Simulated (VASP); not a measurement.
# Magnetic order in a calculation of HoAl₂Ge₂

HoAl₂Ge₂ (space group P3̄m1, No. 164). Collinear spins, PBE+U in VASP. Arrows show the moments; their direction in space is only a way to draw them. Other atoms are drawn small. Thin lines mark a cell that repeats in the calculation.

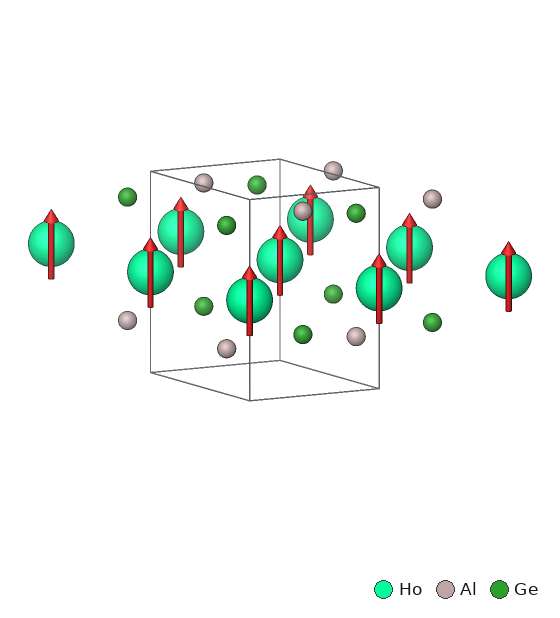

The Ho atoms carry 3.98 μB each, as VASP attributes them to the atoms. The cell that ran holds one such atom, so the moments of all Ho atoms are parallel by construction. One run doesn't tell whether another order has a lower energy.

Run time: 11 min on 4 MPI ranks of Intel Xeon Platinum 8259CL at 2.50GHz (Skylake/Cascade Lake), shared host (VASP, SCF, PBE+U, spin-polarised, HoAl2Ge2, 5 atoms, k-mesh 10×10×6, cutoff 420 eV).
